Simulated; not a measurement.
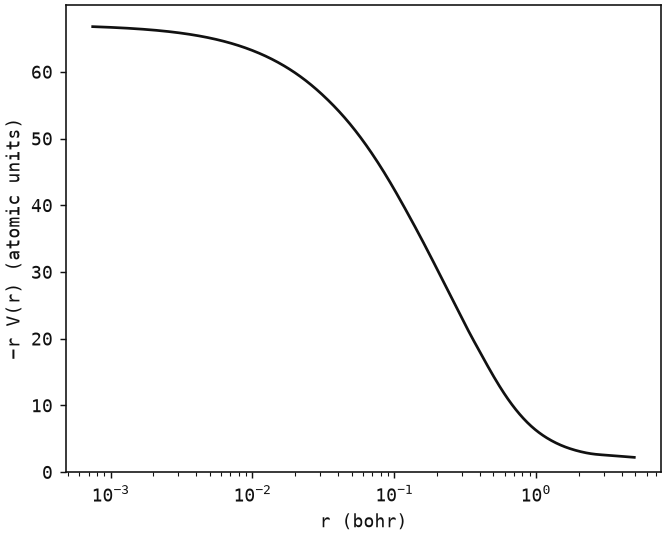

The screened charge −r V(r) of the Kohn-Sham potential of spin up. Close to the nucleus it reaches 66.8, near the nuclear charge 67. It falls through 34.5, midway between the nuclear and the ionic charge, at r = 0.16 bohr, and stands at 2.20 at the end of the plot (r = 4.9 bohr); the net charge is +2. The exact potential would level off one unit above the net charge.

Run report: Ho²⁺, atomic calculation

The Ho²⁺ ion in the configuration [Xe] 4f11 (high spin). Computed at this level: scalar-relativistic Kohn-Sham, PBE, spin-polarised, spherical densities, point nucleus (the in-house radial solver).

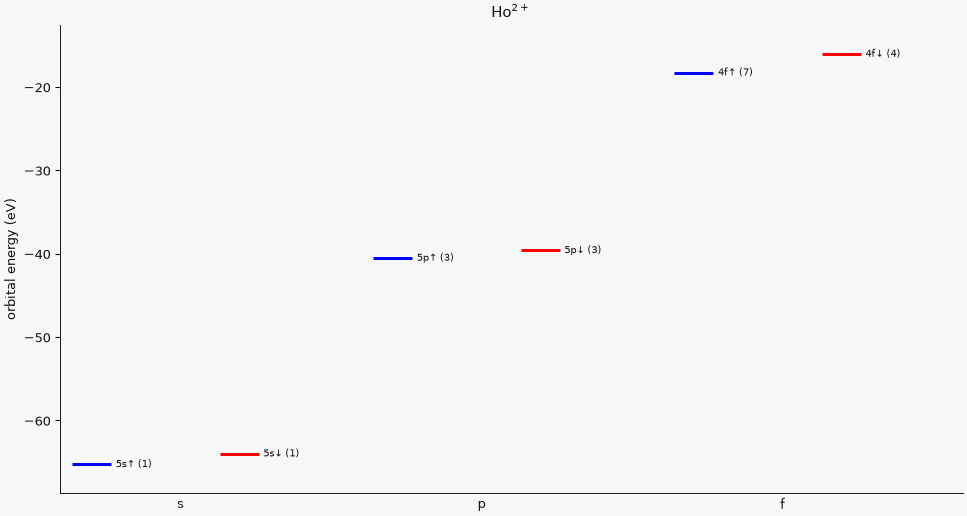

The outer levels are drawn by angular momentum (occupations in brackets, up spins at the left of each column and down spins at the right). The highest occupied level is 4f down at −16.0 eV. From the top down the occupied levels run 4f down (−16.0 eV), 4f up (−18.3 eV), 5p down (−39.6 eV), 5p up (−40.5 eV), 5s down (−64.0 eV), 5s up (−65.3 eV). The largest exchange splitting (down less up) among the shells drawn in both spins is that of 4f, 2.23 eV.

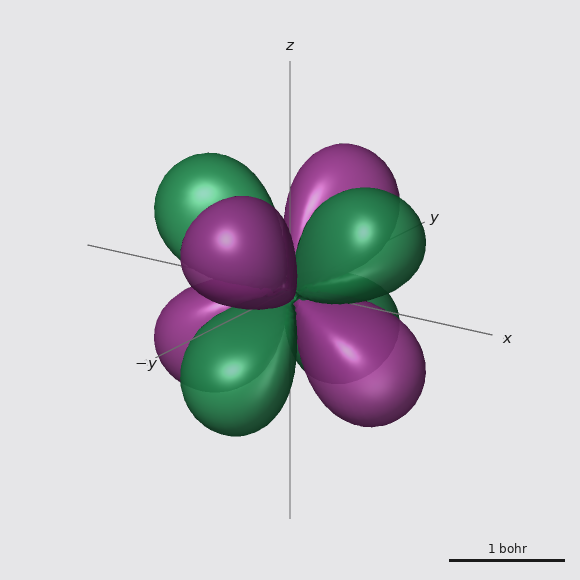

One occupied orbital of up spin is shown. The surface of constant |ψ| that holds about 85 % of the electron is drawn, green where ψ is positive and pink where it is negative. The radial function comes from the spherical calculation and is multiplied by a real spherical harmonic; the overall sign is chosen so that the largest lobe of P(r) is positive; at the scalar-relativistic level it is the large component. It is 4f(z(x²−y²)) of up spin. It has the plane xy and two diagonal planes as nodes and no radial node. The maximum of P² lies at 0.523 bohr, ⟨r⟩ = 0.832 bohr, 90 % of the charge lies within 1.45 bohr, and the eigenvalue is −18.3 eV, with 7 electrons in the shell for this spin.

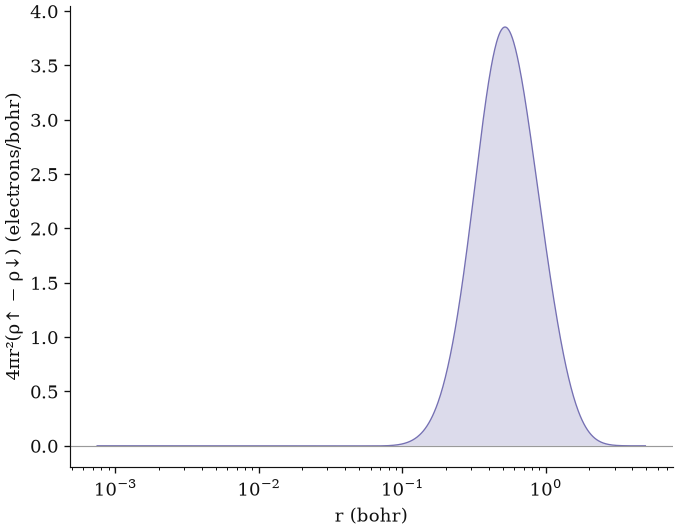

The radial spin density. The curve integrates to 3 unpaired electrons, held by 4f (+3). Its largest value, 3.85 electrons/bohr, lies near r = 0.52 bohr. Regions of the opposite sign are negligible.

Input and output of the run follow.

## Input file
```
Z 67
configuration [Xe] 4f11
relativity scalar-relativistic
functional pbe,pbe
spin polarised
nucleus point
c 137.035999084
```

Energies in input and log are in hartree, lengths in bohr.

The run was one of a batch that the task file lists, launched with:
```bash
python <driver script> task.json out
```

## Log
```
1s      1   1.0000       -2040.13995092
2s      1   1.0000        -341.66994520
2p      1   3.0000        -302.72088034
3s      1   1.0000         -76.72696442
3p      1   3.0000         -64.82693515
3d      1   5.0000         -49.73439642
4s      1   1.0000         -15.60961998
4p      1   3.0000         -11.69450086
4d      1   5.0000          -6.40882358
4f      1   7.0000          -0.67155956
5s      1   1.0000          -2.39799066
5p      1   3.0000          -1.48854203
1s      2   1.0000       -2040.13994243
2s      2   1.0000        -341.66893165
2p      2   3.0000        -302.72015091
3s      2   1.0000         -76.68218482
3p      2   3.0000         -64.78225056
3d      2   5.0000         -49.70032109
4s      2   1.0000         -15.51263308
4p      2   3.0000         -11.59878153
4d      2   5.0000          -6.31449984
4f      2   4.0000          -0.58948140
5s      2   1.0000          -2.35086113
5p      2   3.0000          -1.45480278
Etot -12615.7436418429
Ekin 13645.406241060371
Encl -30885.312759623383
Eh 4894.190307489824
Exc -270.02743076971535
err 3.5614695865605956e-09
it 16
```

## Summary

- outcome: converged
- total energy: −12615.7436 hartree
- kinetic energy: 13645.4062 hartree
- electron–nucleus energy: −30885.3128 hartree
- Hartree energy: 4894.1903 hartree
- exchange–correlation energy: −270.027431 hartree
- radius at density 0.001 e/bohr³: 3.37 bohr
- SCF iterations: 16
- hardware: 1 CPU thread, shared host

The run behind this needed 0.41 s of wall time on one thread (processor not recorded).
